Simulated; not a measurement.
## The vacancy V_C in SiC (F-43m) at charge +1

One charge state (+1) of a vacancy in SiC (F-43m), run in a cell of 64 host atoms with 1 C taken out.

Method: plane-wave PAW DFT, r2SCAN; relaxation and single points of a defect supercell at fixed charge in a uniform background.

### 1. The structure

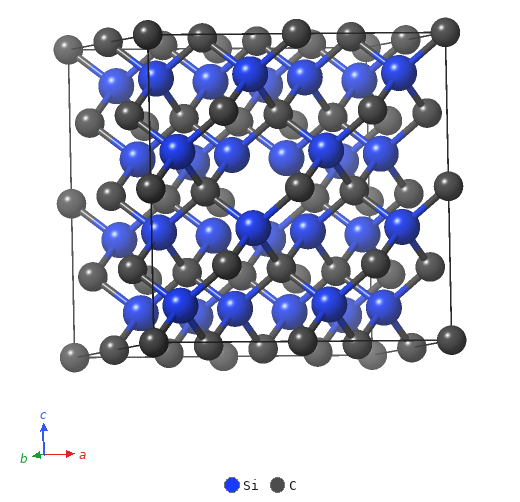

Start, viewed slightly off an axis; silicon blue, carbon dark grey. Bonds to atoms that aren't drawn are left out. Some periodic images of atoms are drawn too.

The cell holds 63 atoms: 32 Si and 31 C. Cell: a = 8.713 Å, b = 8.713 Å, c = 8.713 Å, α = 90.0°, β = 90.0°, γ = 90.0°. It derives from SiC (space group F-43m). Nearest the centre at fractional (0.375, 0.375, 0.375): Si11 at 1.89 Å, Si18 at 1.89 Å, Si56 at 1.89 Å, Si33 at 1.89 Å, C30 at 3.08 Å, C22 at 3.08 Å, C14 at 3.08 Å, C13 at 3.08 Å. The cell carries charge +1.

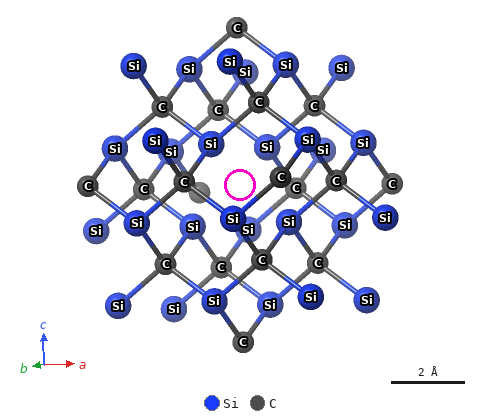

The atoms within 5 Å of the centre. A ring marks the centre wherever it is empty.

Screening for the image-charge correction: ε∞ = 7.06, ε0 = 10.43, computed on the host (DFPT, PBEsol, on the r2SCAN cell), and a cell off the functional's own equilibrium shifts the ionic part.

The cell's shortest repeat is 8.7 Å.

The run is spin-polarised, with the moment locked to 1 μB.

### 2. Geometry, r2SCAN

Random displacements of about 0.05 Å break the site symmetry at the start, so that the relaxation can reach a distorted minimum if there is one. Forces are taken at one point at (¼, ¼, ¼). The cell holds 1 electron fewer than the neutral one, with a uniform background that keeps it neutral on the whole. The electron count is odd, so at least one spin is unpaired; this run locks the moment at 1 μB.

File qp1_M1.relax/input.yaml:

```yaml
crystal:
  lattice:
    - [8.71318497, 0.0, 0.0]
    - [0.0, 0.0, -8.71318497]
    - [0.0, 8.71318497, 0.0]
  atoms:
    - { symbol: Si, position: [0.0, 0.0, 0.0] }
    - { symbol: Si, position: [0.0, 0.25, 0.25] }
    - { symbol: Si, position: [0.25, 0.0, 0.25] }
    - { symbol: Si, position: [0.25, 0.25, 0.0] }
    - { symbol: C, position: [0.125, 0.125, 0.375] }
    - { symbol: C, position: [0.125, 0.375, 0.125] }
    - { symbol: C, position: [0.375, 0.125, 0.125] }
    - { symbol: Si, position: [0.0, 0.0, 0.5] }
    - { symbol: Si, position: [0.0, 0.25, 0.75] }
    - { symbol: Si, position: [0.25, 0.0, 0.75] }
    - { symbol: Si, position: [0.25, 0.25, 0.5] }
    - { symbol: C, position: [0.125, 0.125, 0.875] }
    - { symbol: C, position: [0.125, 0.375, 0.625] }
    - { symbol: C, position: [0.375, 0.125, 0.625] }
    - { symbol: C, position: [0.375, 0.375, 0.875] }
    - { symbol: Si, position: [0.0, 0.5, 0.0] }
    - { symbol: Si, position: [0.0, 0.75, 0.25] }
    - { symbol: Si, position: [0.25, 0.5, 0.25] }
    - { symbol: Si, position: [0.25, 0.75, 0.0] }
    - { symbol: C, position: [0.125, 0.625, 0.375] }
    - { symbol: C, position: [0.125, 0.875, 0.125] }
    - { symbol: C, position: [0.375, 0.625, 0.125] }
    - { symbol: C, position: [0.375, 0.875, 0.375] }
    - { symbol: Si, position: [0.0, 0.5, 0.5] }
    - { symbol: Si, position: [0.0, 0.75, 0.75] }
    - { symbol: Si, position: [0.25, 0.5, 0.75] }
    - { symbol: Si, position: [0.25, 0.75, 0.5] }
    - { symbol: C, position: [0.125, 0.625, 0.875] }
    - { symbol: C, position: [0.125, 0.875, 0.625] }
    - { symbol: C, position: [0.375, 0.625, 0.625] }
    - { symbol: C, position: [0.375, 0.875, 0.875] }
    - { symbol: Si, position: [0.5, 0.0, 0.0] }
    - { symbol: Si, position: [0.5, 0.25, 0.25] }
    - { symbol: Si, position: [0.75, 0.0, 0.25] }
    - { symbol: Si, position: [0.75, 0.25, 0.0] }
    - { symbol: C, position: [0.625, 0.125, 0.375] }
    - { symbol: C, position: [0.625, 0.375, 0.125] }
    - { symbol: C, position: [0.875, 0.125, 0.125] }
    - { symbol: C, position: [0.875, 0.375, 0.375] }
    - { symbol: Si, position: [0.5, 0.0, 0.5] }
    - { symbol: Si, position: [0.5, 0.25, 0.75] }
    - { symbol: Si, position: [0.75, 0.0, 0.75] }
    - { symbol: Si, position: [0.75, 0.25, 0.5] }
    - { symbol: C, position: [0.625, 0.125, 0.875] }
    - { symbol: C, position: [0.625, 0.375, 0.625] }
    - { symbol: C, position: [0.875, 0.125, 0.625] }
    - { symbol: C, position: [0.875, 0.375, 0.875] }
    - { symbol: Si, position: [0.5, 0.5, 0.0] }
    - { symbol: Si, position: [0.5, 0.75, 0.25] }
    - { symbol: Si, position: [0.75, 0.5, 0.25] }
    - { symbol: Si, position: [0.75, 0.75, 0.0] }
    - { symbol: C, position: [0.625, 0.625, 0.375] }
    - { symbol: C, position: [0.625, 0.875, 0.125] }
    - { symbol: C, position: [0.875, 0.625, 0.125] }
    - { symbol: C, position: [0.875, 0.875, 0.375] }
    - { symbol: Si, position: [0.5, 0.5, 0.5] }
    - { symbol: Si, position: [0.5, 0.75, 0.75] }
    - { symbol: Si, position: [0.75, 0.5, 0.75] }
    - { symbol: Si, position: [0.75, 0.75, 0.5] }
    - { symbol: C, position: [0.625, 0.625, 0.875] }
    - { symbol: C, position: [0.625, 0.875, 0.625] }
    - { symbol: C, position: [0.875, 0.625, 0.625] }
    - { symbol: C, position: [0.875, 0.875, 0.875] }
  host:
    repeats: [2, 2, 2]
    atoms:
      - { symbol: Si, position: [0.0, 0.0, 0.0] }
      - { symbol: Si, position: [0.0, 0.5, 0.5] }
      # ... 6 more atoms of the perfect host
total_charge: 1
basis:
  ecutwfc: 500
  xc_grid: 2
hamiltonian:
  xc: r2scan
  pseudopotentials: { kind: paw, paw: { folder: soft_1 } }
kpoints:
  mp_grid: { grid: [1, 1, 1], shift: [0.25, 0.25, 0.25] }
magnetization:
  spin_polarized: true
  initial_magnetization: 1
  spin_locking: { lock_magnetization: hard }
scf:
  occupations: { method: fixed }
  max_iter: 80
output:
  forces: true
  charged_corrections:
    epsilon: 7.06
    static_epsilon: 10.43
    defect_position: [0.375, 0.375, 0.375]
relax:
  f_tol: 0.02
  max_steps: 80
  random_displacement: { amplitude: 0.05, seed: 3981 }
checkpoint:
  write: "../qp1_M1.relax.run"
  compress: false
  write_wavefunctions: true
  write_every: 100000
```

Started as:

```sh
dft run input.yaml --threads 8 --pin off --max-ram 15073MiB --backend cpu --events-out ev --progress --plain --runs-dir out
```

Numbers of over 12 decimals in the logs are rounded to 6 here.

Output:

```text
[... repeated set-up lines and file paths are left out, and long positions are rounded to six places ...]
Warning: This run holds its total moment fixed (magnetization.spin_locking.lock_magnetization: hard) and mixes its density by anderson or broyden (scf.mixing.algorithm, typed or taken by auto). [...]
Engine: dft, aarch64-unknown-linux-gnu
Pseudopotentials: kind: paw
Pseudopotential: Si, paw, valence charge 4, recommended cutoff 500 eV (meta_gga), soft_1/Si.paw
Pseudopotential: C, paw, valence charge 4, recommended cutoff 500 eV (meta_gga), soft_1/C.paw
Functional definition: r2SCAN
  parameter k0 = 0.174
  parameter k1 = 0.065
  parameter a1 = 4.9479
  exchange = r2scan_x(k0 = k0, k1 = k1, a1 = a1)
  correlation = r2scan_c
Crystal: 63 atoms, lattice volume = 661.501 Å³
Basis set: ecut = 500 eV, 16831 PW (Γ), exchange–correlation on 128×128×128 points (8 copies of the dense FFT grid, shifted against one another)
Bands: 189, of which v1, the nominal top of the filled ones, is band 126 counted from 1 (125 counted from 0)
Symmetry: 1 space group operations
k-points: 1
Non-local potential: Si, projectors of the file, l = 0: 2, l = 1: 2, l = 2: 1
Non-local potential: C, projectors of the file, l = 0: 2, l = 1: 2, l = 2: 1
PAW form: soft (Blöchl's): semilocal exchange-correlation on the pseudo side does not see the compensation charge
PAW frozen core: Si, regenerated for the run's functional (the file was generated under x = pbe(κ = 0.804, μ = 0.219515), c = pbe(β = 0.066725))
PAW frozen core: C, regenerated for the run's functional (the file was generated under x = pbe(κ = 0.804, μ = 0.219515), c = pbe(β = 0.066725))
PAW one-centre angular grid: Si, 302 points (default); XC on 160 Gauss nodes
PAW one-centre angular grid: C, 302 points (default); XC on 219 of its mesh's 2255 points in the sphere
Initial density: superposition of atomic densities (chi_scale 0.1, normalization cell)
Starting moments: Σ|m| = 1 μB on 63 of 63 sites
Initial wavefunctions: pseudopotential atomic-orbital guess
Functional: x = r2scan, c = r2scan; τ floored in thin density (d = 2e-4 eV/Å³)
SCF iter   1: F=—  HF=-28320.831444 eV  |F-HF|=—  |Δ(HF+E_count)|=         —  Δρ=7.32e-2 (↑7.23e-2 ↓7.32e-2)  dr2=1.81e2  dr2_τ=4.44e0  dr2_m=2.17e-2  M=1.000 μB ∫|m|=1.001 μB  β_m=1.20  ethr=3.10e-3  ⟨swp⟩=5.0  Hψ=1312  notcnv=0  defer=122
preconditioner: auto → Resta (q_TF=auto, 2.321 Å⁻¹)  ε∞=3.8  [insulator: Δε(μ)=0.135 eV  Ē_g=13.564 eV  n_scr=146 (ndim 8)  ℏωp=22.9 eV  f_vac=0.000  ε∞_Penn≈3.8]
spin=Collinear: Resta preconditioning applied to the charge; magnetization (m = ρ↑ − ρ↓) channel mixes plain (no charge-response kernel on spin).
SCF iter   2: F=—  HF=-28285.143655 eV  |F-HF|=—  |Δ(HF+E_count)|=    3.57e1  Δρ=4.19e-2 (↑4.19e-2 ↓4.19e-2)  dr2=5.78e1  dr2_τ=2.41e-1  dr2_m=5.83e-3  M=1.000 μB ∫|m|=1.119 μB  β_m=1.20  ethr=3.10e-3  ⟨swp⟩=3.0  Hψ=661  notcnv=0  defer=120  κ⁻¹=1.0e0(r=1)
SCF iter   3: F=—  HF=-28274.111732 eV  |F-HF|=—  |Δ(HF+E_count)|=    1.10e1  Δρ=1.58e-2 (↑1.58e-2 ↓1.58e-2)  dr2=4.61e0  dr2_τ=2.08e-2  dr2_m=6.77e-4  M=1.000 μB ∫|m|=1.242 μB  β_m=1.20  ethr=3.10e-3  ⟨swp⟩=3.0  Hψ=660  notcnv=0  defer=122  κ⁻¹=5.8e-2(r=2)
SCF iter   4: F=—  HF=-28274.550805 eV  |F-HF|=—  |Δ(HF+E_count)|=   4.39e-1  Δρ=1.06e-2 (↑1.05e-2 ↓1.06e-2)  dr2=1.74e0  dr2_τ=8.90e-3  dr2_m=5.26e-5  M=1.000 μB ∫|m|=1.243 μB  β_m=1.20  ethr=1.84e-3  ⟨swp⟩=3.0  Hψ=519  notcnv=0  defer=122  κ⁻¹=3.5e-3(r=3)
SCF iter   5: F=—  HF=-28274.848435 eV  |F-HF|=—  |Δ(HF+E_count)|=   2.98e-1  Δρ=1.23e-3 (↑1.23e-3 ↓1.22e-3)  dr2=4.10e-2  dr2_τ=4.23e-4  dr2_m=1.67e-4  M=1.000 μB ∫|m|=1.222 μB  β_m=1.20  ethr=6.93e-4  ⟨swp⟩=3.0  Hψ=518  notcnv=0  defer=122  κ⁻¹=6.6e-5(r=4)
SCF iter   6: F=—  HF=-28274.849269 eV  |F-HF|=—  |Δ(HF+E_count)|=   8.35e-4  Δρ=6.78e-4 (↑6.72e-4 ↓6.78e-4)  dr2=1.11e-2  dr2_τ=7.41e-5  dr2_m=2.74e-5  M=1.000 μB ∫|m|=1.215 μB  β_m=1.20  ethr=1.63e-5  ⟨swp⟩=3.0  Hψ=525  notcnv=0  defer=123  κ⁻¹=5.1e-5(r=5)
SCF iter   7: F=—  HF=-28274.851728 eV  |F-HF|=—  |Δ(HF+E_count)|=   2.46e-3  Δρ=3.42e-4 (↑3.39e-4 ↓3.42e-4)  dr2=1.92e-3  dr2_τ=1.03e-5  dr2_m=9.11e-6  M=1.000 μB ∫|m|=1.212 μB  β_m=1.20  ethr=4.42e-6  ⟨swp⟩=3.0  Hψ=458  notcnv=0  defer=123  κ⁻¹=4.6e-6(r=6)
SCF iter   8: F=—  HF=-28274.852635 eV  |F-HF|=—  |Δ(HF+E_count)|=   9.07e-4  Δρ=1.63e-4 (↑1.63e-4 ↓1.60e-4)  dr2=4.79e-4  dr2_τ=2.41e-6  dr2_m=5.03e-6  M=1.000 μB ∫|m|=1.213 μB  β_m=1.20  ethr=7.63e-7  ⟨swp⟩=2.0  Hψ=513  notcnv=0  defer=123  κ⁻¹=2.2e-6(r=7)
SCF iter   9: F=—  HF=-28274.852870 eV  |F-HF|=—  |Δ(HF+E_count)|=   2.35e-4  Δρ=3.73e-5 (↑3.73e-5 ↓3.45e-5)  dr2=3.05e-5  dr2_τ=1.55e-7  dr2_m=8.32e-7  M=1.000 μB ∫|m|=1.213 μB  β_m=1.20  ethr=1.91e-7  ⟨swp⟩=2.0  Hψ=507  notcnv=0  defer=123  κ⁻¹=2.4e-7(r=8)
SCF iter  10: F=—  HF=-28274.852879 eV  |F-HF|=—  |Δ(HF+E_count)|=   9.01e-6  Δρ=1.92e-5 (↑1.91e-5 ↓1.92e-5)  dr2=8.39e-6  dr2_τ=3.34e-8  dr2_m=1.32e-7  M=1.000 μB ∫|m|=1.212 μB  β_m=1.20  ethr=3.98e-9  ⟨swp⟩=4.5  Hψ=1078  notcnv=0  κ⁻¹=1.3e-7(r=8)
SCF iter  11: F=—  HF=-28274.852878 eV  |F-HF|=—  |Δ(HF+E_count)|=   8.77e-7  Δρ=9.57e-6 (↑9.57e-6 ↓9.48e-6)  dr2=2.08e-6  dr2_τ=7.58e-9  dr2_m=3.77e-8  M=1.000 μB ∫|m|=1.212 μB  β_m=1.20  ethr=3.34e-9  ⟨swp⟩=4.0  Hψ=1071  notcnv=0  κ⁻¹=3.8e-7(r=8)
SCF iter  12: F=-28274.852878 eV  HF=-28274.852878 eV  |F-HF|=1.35e-7  |Δ(HF+E_count)|=   4.57e-7  Δρ=4.89e-6 (↑4.47e-6 ↓4.89e-6)  dr2=4.89e-7  dr2_τ=2.28e-9  dr2_m=1.41e-8  M=1.000 μB ∫|m|=1.212 μB  ethr=8.29e-10  ⟨swp⟩=3.5  Hψ=839  notcnv=0
SCF 1 converged in 12 iterations: F = -28274.852878 eV  dr2 = 4.89e-7
  greatest PAW one-centre occupation: 0.668 electrons in one spin orbital (limit 2), on the C atom at site 21 (counted from 0), in its partial waves of l = 0
relax step   1: F+E_penalty+E_count = -28274.85287832 eV  Δ(F+E_penalty+E_count) = +0.000e0 eV  max|allowed force component| = 2.126e0 eV/Å  Δτ_max = 0.0000 Å  (12 SCF iters, dr2 threshold 1.00e-5 eV, accepted)
[... the SCF cycles and remarks between the steps are left out from here to the last step ...]
relax step   2: F+E_penalty+E_count = -28276.56251514 eV  Δ(F+E_penalty+E_count) = -1.710e0 eV  max|allowed force component| = 1.034e0 eV/Å  Δτ_max = 0.0969 Å  (8 SCF iters, dr2 threshold 1.00e-4 eV, accepted)
relax step   3: F+E_penalty+E_count = -28277.05653769 eV  Δ(F+E_penalty+E_count) = -4.940e-1 eV  max|allowed force component| = 1.631e-1 eV/Å  Δτ_max = 0.0505 Å  (8 SCF iters, dr2 threshold 6.68e-5 eV, accepted)
[...]
SCF iter   5: F=—  HF=-28277.066570 eV  |F-HF|=—  |Δ(HF+E_count)|=   5.93e-5  Δρ=4.94e-5 (↑4.84e-5 ↓4.94e-5)  dr2=4.15e-5  dr2_τ=1.81e-7  dr2_m=7.85e-7  M=1.000 μB ∫|m|=1.203 μB  β_m=1.20  ethr=1.23e-7  ⟨swp⟩=2.0  Hψ=477  notcnv=0  defer=121  κ⁻¹=1.0e-3(r=4)
SCF iter   6: F=—  HF=-28277.066947 eV  |F-HF|=—  |Δ(HF+E_count)|=   3.77e-4  Δρ=2.70e-5 (↑2.49e-5 ↓2.70e-5)  dr2=1.27e-5  dr2_τ=5.53e-8  dr2_m=1.14e-7  M=1.000 μB ∫|m|=1.203 μB  β_m=1.20  ethr=1.65e-8  ⟨swp⟩=2.0  Hψ=432  notcnv=0  defer=116  κ⁻¹=3.4e-4(r=5)
SCF iter   7: F=—  HF=-28277.066951 eV  |F-HF|=—  |Δ(HF+E_count)|=   4.16e-6  Δρ=6.95e-6 (↑6.95e-6 ↓6.62e-6)  dr2=9.21e-7  dr2_τ=4.82e-9  dr2_m=4.22e-8  M=1.000 μB ∫|m|=1.202 μB  β_m=1.20  ethr=5.07e-9  ⟨swp⟩=2.0  Hψ=504  notcnv=0  defer=116  κ⁻¹=3.9e-5(r=6)
SCF iter   8: F=—  HF=-28277.066952 eV  |F-HF|=—  |Δ(HF+E_count)|=   7.22e-7  Δρ=3.79e-6 (↑3.65e-6 ↓3.79e-6)  dr2=2.86e-7  dr2_τ=1.19e-9  dr2_m=3.25e-9  M=1.000 μB ∫|m|=1.202 μB  β_m=1.20  ethr=3.67e-10  ⟨swp⟩=2.0  Hψ=507  notcnv=0  defer=116  κ⁻¹=7.3e-6(r=7)
SCF iter   9: F=—  HF=-28277.066952 eV  |F-HF|=—  |Δ(HF+E_count)|=   1.34e-7  Δρ=1.79e-6 (↑1.79e-6 ↓1.71e-6)  dr2=5.35e-8  dr2_τ=2.68e-10  dr2_m=1.66e-9  M=1.000 μB ∫|m|=1.203 μB  β_m=1.20  ethr=3.98e-11  ⟨swp⟩=5.0  Hψ=1091  notcnv=0  κ⁻¹=1.7e-6(r=8)
SCF iter  10: F=-28277.066952 eV  HF=-28277.066952 eV  |F-HF|=2.95e-9  |Δ(HF+E_count)|=   4.16e-8  Δρ=6.95e-7 (↑6.95e-7 ↓6.22e-7)  dr2=7.54e-9  dr2_τ=4.55e-11  dr2_m=2.40e-10  M=1.000 μB ∫|m|=1.203 μB  ethr=2.13e-11  ⟨swp⟩=4.0  Hψ=895  notcnv=0
SCF 8 converged in 10 iterations: F = -28277.066952 eV  dr2 = 7.54e-9
relax step   8: F+E_penalty+E_count = -28277.06695216 eV  Δ(F+E_penalty+E_count) = -2.138e-4 eV  max|allowed force component| = 2.965e-3 eV/Å  Δτ_max = 0.0041 Å  (10 SCF iters, accepted)
NSCF: frozen V_eff on 1 k-points
the band table was solved once a step of the walk had ended and its energy, with any forces and stress, was formed, with the checks that follow a solve (2173 applications of the Hamiltonian). They found nothing against the state; [...]
iter 1 solved again at ethr=3.03e-12 eV; its pass at ethr=3.10e-3 eV (dr2=7.61e-9 eV) is discarded
SCF iter   1: F=—  HF=-28277.066952 eV  |F-HF|=—  |Δ(HF+E_count)|=         —  Δρ=6.95e-7 (↑6.95e-7 ↓6.22e-7)  dr2=7.53e-9  dr2_τ=4.54e-11  dr2_m=2.42e-10  M=1.000 μB ∫|m|=1.203 μB  β_m=1.20  ethr=3.03e-12  ⟨swp⟩=1.0  Hψ=1054  notcnv=0
SCF iter   2: F=-28277.066952 eV  HF=-28277.066952 eV  |F-HF|=1.89e-9  |Δ(HF+E_count)|=   2.44e-9  Δρ=4.79e-7 (↑4.79e-7 ↓4.68e-7)  dr2=4.00e-9  dr2_τ=1.73e-11  dr2_m=2.23e-11  M=1.000 μB ∫|m|=1.203 μB  ethr=3.00e-12  ⟨swp⟩=3.0  Hψ=807  notcnv=0
SCF 9 converged in 2 iterations: F = -28277.066952 eV  dr2 = 4.00e-9
NSCF: frozen V_eff on 1 k-points
the band table was solved once a step of the walk had ended and its energy, with any forces and stress, was formed, with the checks that follow a solve (1342 applications of the Hamiltonian). They found nothing against the state; [...]
SCF converged after 2 iterations
Stability not checked: this state was not tested for a lower state beside it, because the mixer in use, unlike msr1, does not test its closes by its own steps (another_mixer; see scf.mixing.algorithm and scf.lower_state_search)
Magnetization: 1.0000 μB (126.0000 up, 125.0000 down)
Absolute magnetization: 1.2074 μB (∫|ρ↑−ρ↓|, with the PAW one-centre terms)
Spin contamination: 0.0097 ħ² per cell (⟨S²⟩ above its minimum at these occupations)
Per-site moments (μB) at R_I (Å): [(0.000239944, 0.777163), (0.000229777, 0.775791), (0.000227832, 0.775812), [... 60 left out ...]
Free energy (F): -28277.066952 eV
Harris-Foulkes:  -28277.066952 eV  (|F-HF|=1.89e-9)
Internal energy: -28277.066952 eV  (E = F + TS)
E sigma→0 (E₀):  -28277.066952 eV
Fermi energy:    10.687461 (↑ 10.687461, ↓ 8.910164) eV
--- Per-component energies (eV) ---
  E_band       = 771.347133
  E_kinetic    = 4165.019832
  E_local      = -3127.463560  (includes V_loc(G=0)·N_el)
  E_nonlocal   = 1382.056944
  E_hartree    = 1078.004319
  E_xc         = -3184.054325
  E_vxc        = -3684.516997  (∫ρ·V_xc dr)
  E_paw        = -19734.446460  (= ΣΔE_a)
  E_vpaw       = -290.833718  (= ΣTr[D̂ρ^β])
  E_aug_tail   = 0.000466  (compensation charges beyond the density's cutoff)
  E_vtau       = 171.075333  (kinetic-family band-sum trace: ∫τ·v_τ [+ j·A + Jᵃ·Aᵃ] dr)
  E_ewald      = -8852.970319
  E_core_change = -3.213850  (= ΣΔE_core)
  E_smearing   = -0.000000  (= −TS)
  E_closure    = 0.000000  (closes the sum)
  E_deformation_potential = 17.893307  (in the stress; not in F)
  Σ components = -28277.066952   (vs F -28277.066952, Δ=0.00e0)
--- Forces (eV/Å), atoms counted from 1 ---
  atom   1  Si     0.00172292     0.00120153    -0.00080789
  atom   2  Si     0.00048517     0.00041381     0.00031935
  [... 2 atoms left out ...]
  atom   5  C      0.00135361     0.00000629    -0.00134811
  atom   6  C      0.00097882     0.00128591    -0.00048630
  [... 4 atoms left out ...]
  atom  11  Si    -0.00010956    -0.00006599     0.00043772
  [... 1 atom left out ...]
  atom  13  C      0.00021734    -0.00284083     0.00104568
  atom  14  C     -0.00064159    -0.00128296    -0.00185753
  [... 3 atoms left out ...]
  atom  18  Si    -0.00088909     0.00006643    -0.00058616
  [... 3 atoms left out ...]
  atom  22  C     -0.00003384    -0.00123654     0.00031700
  [... 7 atoms left out ...]
  atom  30  C     -0.00211566     0.00168139    -0.00188506
  [... 2 atoms left out ...]
  atom  33  Si     0.00014983    -0.00141191     0.00015711
  [... 22 atoms left out ...]
  atom  56  Si    -0.00171535    -0.00057327     0.00287535
  [... 7 atoms left out ...]
  max |Σ_I F_I| component: 3.87e-3 eV/Å
--- Charged-cell corrections in eV (Makov–Payne, q = +1.000 e, ε = 10.430) ---
  F (periodic)     = -28277.066952  (uncorrected; the corrections below are reported, never added to it)
  E_corr1          = +0.224784  (monopole, q²α_M/2εL)
  F Makov-Payne    = -28276.842168  (F + E_corr1; no measured alignment; for a localised charge, not one spread in a band: unchecked)
  no potential alignment in this run, which stands beside a crystal: run the host's input off dft write-host-input, and read the two finished runs by dft place-levels (neither reads a slab, a wire or a sheet, whose cell leaves a vacuum)
--- Band table (eV) ---
  k-point 0 ↑: bands = ["-6.5891", "-5.8083", "-5.8083", "-5.6911", [... 181 left out ...] "17.8621", "17.8622", "17.8992", "17.9305"]
  k-point 0 ↓: bands = ["-6.5735", "-5.7989", "-5.7989", "-5.6637", [... 181 left out ...] "17.9091", "17.9092", "17.9337", "17.9817"]
--- Relaxed structure (8 steps of the walk, 6 accepted, 0 SCFs on fresh bases) ---
  F+E_penalty+E_count = -28277.06695216 eV   max|allowed force component| = 2.965e-3 eV/Å
  atoms:
    - { symbol: Si, position: [-0.000712, -0.000873, -0.000187] }
    - { symbol: Si, position: [-0.002082, 0.248914, 0.249591] }
    [... 2 atoms left out ...]
    - { symbol: C, position: [0.123283, 0.123119, 0.373187] }
    - { symbol: C, position: [0.123282, 0.372500, 0.123798] }
    [... 4 atoms left out ...]
    - { symbol: Si, position: [0.244830, 0.244680, 0.499033] }
    [... 1 atom left out ...]
    - { symbol: C, position: [0.126826, 0.375762, 0.622473] }
    - { symbol: C, position: [0.375917, 0.126657, 0.622461] }
    [... 3 atoms left out ...]
    - { symbol: Si, position: [0.244846, 0.498319, 0.245369] }
    [... 3 atoms left out ...]
    - { symbol: C, position: [0.375918, 0.621766, 0.127362] }
    [... 7 atoms left out ...]
    - { symbol: C, position: [0.374954, 0.626699, 0.627385] }
    [... 2 atoms left out ...]
    - { symbol: Si, position: [0.498518, 0.244700, 0.245372] }
    [... 22 atoms left out ...]
    - { symbol: Si, position: [0.507138, 0.506930, 0.507617] }
    [... 7 atoms left out ...]
```

Elapsed: 3 min, on 8 threads of Arm Neoverse N1, shared host; peak memory 2.1 GiB; 22 min of CPU time.

(Continued in part 2 of 2.)

[Logs are printed without paths, hosts, clocks, repeated set-up lines and the standing remarks that a program may print on its own settings, such as how far it seeks lower states.]

[Hosts, paths, dates, database ids (printed as entryN), source tags and the programs' standing remarks are cut or masked in the printed files.]

[A defect's name tells the site on which it was built; relaxed atoms can leave that site.]

[For some hosts the program warned that the k-mesh of the response run may be too coarse for force constants and the static dielectric constant; such warnings are not shown here.]
